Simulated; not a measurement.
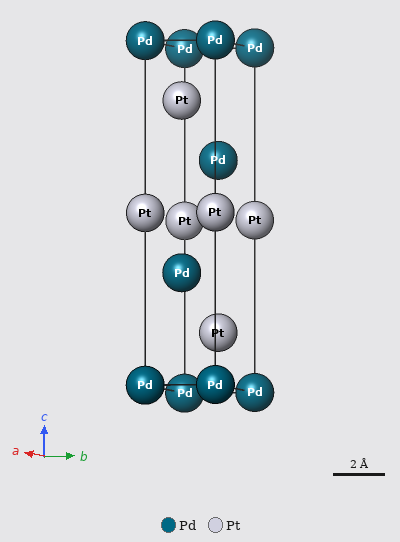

The input geometry (spheres-only view of the cell 3 times as large as that of the calculation, set on its symmetry axes, seen at an oblique angle).

Run report: PdPt, single-point calculation

The run: single-point calculation of PdPt (R-3m, 2 atoms in the cell). Method and program: DFT PBE, scalar-relativistic, plane waves, PAW; levels and slopes on a dense k mesh at the converged density, no spin polarisation.

The structure derives from a Materials Project entry.

Input file:
```yaml
crystal:
  lattice:
    - [1.3834013, 0.79870711, 4.56036687]
    - [-1.3834013, 0.79870711, 4.56036687]
    - [0.0, -1.59741422, 4.56036687]
  atoms:
    - { symbol: Pd, position: [0.0, 0.0, 0.0] }
    - { symbol: Pt, position: [0.5, 0.5, 0.5] }
basis:
  ecutwfc: 420
kpoints:
  mp_grid: { grid: [18, 18, 18] }
hamiltonian:
  xc: pbe
  pseudopotentials: { kind: paw }
scf:
  occupations: { method: gaussian, width: 0.05 }
output:
  forces: true
  eigenvalues: true
  eigenstates:
    nscf_kmesh: { grid: [18, 18, 18] }
    top_band: c6
    de_dk: true
    localisation: true
  stress: true
checkpoint:
  write: ck
  compress: false
  write_wavefunctions: false
  write_every: 100000
```

Run on 1 thread of Arm Neoverse N1, 98 GiB of memory available, shared host.

Run as:
```bash
dft run input.yaml --threads 1 --pin off --max-ram 3072MiB --backend cpu --events-out ev --progress --plain --runs-dir out
```

Log:
```
basis.fft_grid_basis auto: the FFT boxes are laid along the combinations [[1, 0, -1], [0, 1, -1], [0, 0, 1]] of the cell's own vectors, 2.767, 2.767 and 4.832 Å long. The dense box has 20×20×36 points. Along the cell's own vectors, as sized, it would have 36×36×36, 3.24 times as many. Of the 12 symmetry operations that the crystal satisfies within crystal.symmetry.tolerance (time reversal apart; of a slab, those that keep its plane) the dense box along the cell's own vectors carries 12, and the one as laid loses 8 of those. basis.fft_grid_basis: typed keeps the cell's own vectors: state it where this run's energies or levels are differenced outside the engine with another run's, or held beside a run that keeps those vectors.
Engine: dft, aarch64-unknown-linux-gnu
Pseudopotentials: kind: paw
Pseudopotential: Pd, paw, valence charge 18, recommended cutoff 420 eV (normal), Pd.paw
Pseudopotential: Pt, paw, valence charge 18, recommended cutoff 420 eV (normal), Pt.paw
Functional definition: PBE
  parameter kappa = 0.804
  parameter beta = 0.06672455060314922
  exchange = pbe_x(kappa = kappa, mu = beta*pi^2/3)
  correlation = pbe_c(beta = beta)
Crystal: 2 atoms, lattice volume = 30.233 Å³
Basis set: ecut = 420 eV, 591 PW (Γ), FFT grids on a1−a3, a2−a3, a3, exchange–correlation on 40×40×72 points (8 copies of the dense FFT grid, shifted against one another)
Bands: 22, of which v1, the nominal top of the filled ones, is band 18 counted from 1 (17 counted from 0)
Symmetry: 12 space group operations
Space group: R-3m (ITA 166), of the structure as read, at distance tolerance 3.1e-5 Å
k-points: 580 of 5832
Non-local potential: Pd, projectors of the file, l = 0: 2, l = 1: 2, l = 2: 2, l = 3: 1
Non-local potential: Pt, projectors of the file, l = 0: 3, l = 1: 2, l = 2: 2, l = 3: 1
PAW form: soft (Blöchl's): semilocal exchange-correlation on the pseudo side does not see the compensation charge
PAW one-centre angular grid: Pd, 590 points (default); XC on 64 Gauss nodes
PAW one-centre angular grid: Pt, 590 points (default); XC on 64 Gauss nodes
Initial density: superposition of atomic densities (neutral atoms: chi_scale 0, normalization atom), corrected by the library's trained network
Initial wavefunctions: pseudopotential atomic-orbital guess
Functional: x = pbe(κ = 0.804, μ = 0.2195149727645171), c = pbe(β = 0.06672455060314922)
SCF iter   1: F=—  HF=-19495.933876 eV  |F-HF|=—  |Δ(HF+E_count)|=         —  Δρ=5.21e-3  dr2=7.29e-3  ethr=1.77e-3  ⟨swp⟩=5.6  Hψ=52861  notcnv=0
preconditioner: auto → Kerker (q_TF=auto, 2.809 Å⁻¹)  [metal: Δε(μ)=0.002 eV  Ē_g=9.391 eV  σ=0.050 eV  W_gap=0.03  n_scr=16 (ndim 8)  ℏωp=30.2 eV  f_vac=0.000  D(μ)=3.27/eV (n_scr^D=36)]
SCF iter   2: F=—  HF=-19495.935011 eV  |F-HF|=—  |Δ(HF+E_count)|=   1.13e-3  Δρ=2.73e-3  dr2=2.18e-3  ethr=2.03e-5  ⟨swp⟩=1.7  Hψ=19266  notcnv=0
SCF iter   3: F=—  HF=-19495.935069 eV  |F-HF|=—  |Δ(HF+E_count)|=   5.80e-5  Δρ=3.21e-4  dr2=8.65e-5  ethr=6.05e-6  ⟨swp⟩=1.0  Hψ=12693  notcnv=0
SCF iter   4: F=—  HF=-19495.935056 eV  |F-HF|=—  |Δ(HF+E_count)|=   1.21e-5  Δρ=1.18e-4  dr2=6.57e-6  ethr=2.40e-7  ⟨swp⟩=1.0  Hψ=12700  notcnv=0
SCF iter   5: F=—  HF=-19495.935054 eV  |F-HF|=—  |Δ(HF+E_count)|=   2.16e-6  Δρ=2.90e-5  dr2=3.31e-7  ethr=1.82e-8  ⟨swp⟩=2.5  Hψ=19201  notcnv=0
SCF iter   6: F=—  HF=-19495.935055 eV  |F-HF|=—  |Δ(HF+E_count)|=   3.62e-7  Δρ=7.73e-6  dr2=1.80e-8  ethr=9.19e-10  ⟨swp⟩=1.1  Hψ=12838  notcnv=0
SCF iter   7: F=—  HF=-19495.935055 eV  |F-HF|=—  |Δ(HF+E_count)|=  6.08e-10  Δρ=1.55e-6  dr2=5.39e-10  ethr=5.01e-11  ⟨swp⟩=2.2  Hψ=19442  notcnv=0
SCF iter   8: F=—  HF=-19495.935055 eV  |F-HF|=—  |Δ(HF+E_count)|=  2.55e-11  Δρ=3.59e-7  dr2=2.21e-11  ethr=1.50e-12  ⟨swp⟩=2.1  Hψ=19711  notcnv=0
SCF iter   9: F=-19495.935055 eV  HF=-19495.935055 eV  |F-HF|=7.28e-12  |Δ(HF+E_count)|=  1.09e-11  Δρ=6.01e-8  dr2=7.83e-13  ethr=1.00e-12  ⟨swp⟩=5.3  Hψ=52448  notcnv=0
SCF 1 converged in 9 iterations: F = -19495.935055 eV  dr2 = 7.83e-13
  greatest PAW one-centre occupation: 1.000 electrons in one spin orbital (limit 2), on the Pt atom at site 1 (counted from 0), in its partial waves of l = 0
NSCF: frozen V_eff on 580 k-points
SCF converged after 9 iterations
Free energy (F): -19495.935055 eV
Harris-Foulkes:  -19495.935055 eV  (|F-HF|=7.28e-12)
Internal energy: -19495.930776 eV  (E = F + TS)
E sigma→0 (E₀):  -19495.932916 eV
Entropy (-TS):   -0.004278 eV (-2.139 meV/atom)
Fermi energy:    21.216554 eV
--- Per-component energies (eV) ---
  E_band       = -276.205082
  E_kinetic    = 1151.192129
  E_local      = -3247.163067  (includes V_loc(G=0)·N_el)
  E_nonlocal   = 416.958078
  E_hartree    = 1267.706635
  E_xc         = -430.652095
  E_vxc        = -514.746955  (∫ρ·V_xc dr)
  E_paw        = -13204.193374  (= ΣΔE_a)
  E_vpaw       = -617.858934  (= ΣTr[D̂ρ^β])
  E_aug_tail   = 0.000405  (compensation charges beyond the density's cutoff)
  E_ewald      = -5449.779487
  E_smearing   = -0.004278  (= −TS)
  E_closure    = -0.000000  (closes the sum)
  Σ components = -19495.935055   (vs F -19495.935055, Δ=0.00e0)
--- Forces (eV/Å), atoms counted from 1 ---
  atom   1  Pd     0.00000000     0.00000000     0.00000000
  atom   2  Pt    -0.00000000     0.00000000     0.00000000
  max |Σ_I F_I| component: 7.57e-29 eV/Å
--- Stress (GPa, compression-positive) ---
        4.629012       0.000000       0.000000
        0.000000       4.629012      -0.000000
        0.000000      -0.000000       3.853126
  P = ⅓ Tr σ = 4.3704 GPa (43.704 kbar)
--- Band table (eV; the first three rows and the last of 580) ---
  k-point 0: bands = ["-77.1068", "-62.9365", "-31.2711", "-31.1755", "-31.1755", "-28.7093", "-28.4827", "-28.4827", "12.3516", "15.2005", "17.7101", "17.7101", "17.9920", "18.2452", "18.2452", "19.8466", "19.8466", "21.2280", "21.2280", "21.4511", "27.6741", "36.2772"]
  k-point 1: bands = ["-77.1061", "-62.9355", "-31.2692", "-31.1868", "-31.1783", "-28.7087", "-28.4918", "-28.4849", "12.4655", "15.2835", "17.6457", "17.7843", "18.0297", "18.1900", "18.2933", "19.7904", "19.8584", "20.3885", "21.1947", "22.3814", "27.6792", "36.4418"]
  k-point 2: bands = ["-77.1042", "-62.9326", "-31.2638", "-31.2193", "-31.1863", "-28.7069", "-28.5179", "-28.4913", "12.7985", "15.5210", "17.4696", "17.9892", "17.9977", "18.1865", "18.4325", "19.5663", "19.6372", "19.9005", "21.0998", "23.4565", "27.7238", "36.8102"]
  k-point 579: bands = ["-77.1068", "-62.9366", "-31.2564", "-31.1753", "-31.1753", "-28.7283", "-28.4831", "-28.4831", "13.3845", "15.5733", "17.5569", "17.9780", "17.9780", "17.9940", "18.6259", "18.6259", "19.9877", "19.9877", "20.1017", "20.1017", "34.4614", "35.3266"]
--- Fermi surface from the table of eigenstates, both spin states counted (twice the sheets' area in a run without spin) ---
  How far the three rows differ hints at the mesh's error and does not bound it.
  reading                E - E_F (eV)   area (Å⁻²)  resistivity times mean free path along x, y, z (Ω·m²), under one mean free path over the surface
  by tetrahedra               -0.0078       66.730  4.3322e-16  4.3322e-16  5.1768e-16
  by the states' slopes       -0.0012       70.794  4.1817e-16  4.1817e-16  4.6204e-16
  on every second point       -0.0054       59.677  4.8152e-16  4.8152e-16  5.8733e-16
```

Results in brief:

```json
{"quantity": "outcome", "value": "converged"}
{"quantity": "space group (tolerance 0.01 Å)", "value": "R-3m (166)"}
{"quantity": "electrons treated", "value": "36"}
{"quantity": "free energy", "value": "−19495.9351 eV"}
{"quantity": "Fermi energy", "value": "21.217 eV"}
{"quantity": "pressure", "value": "4.37 GPa"}
{"quantity": "largest force (length of the vector)", "value": "under 0.001 eV/Å"}
{"quantity": "wall time", "value": "67 s"}
{"quantity": "peak memory", "value": "0.53 GiB"}
```

Spin–orbit coupling is left out, which matters for Pt.
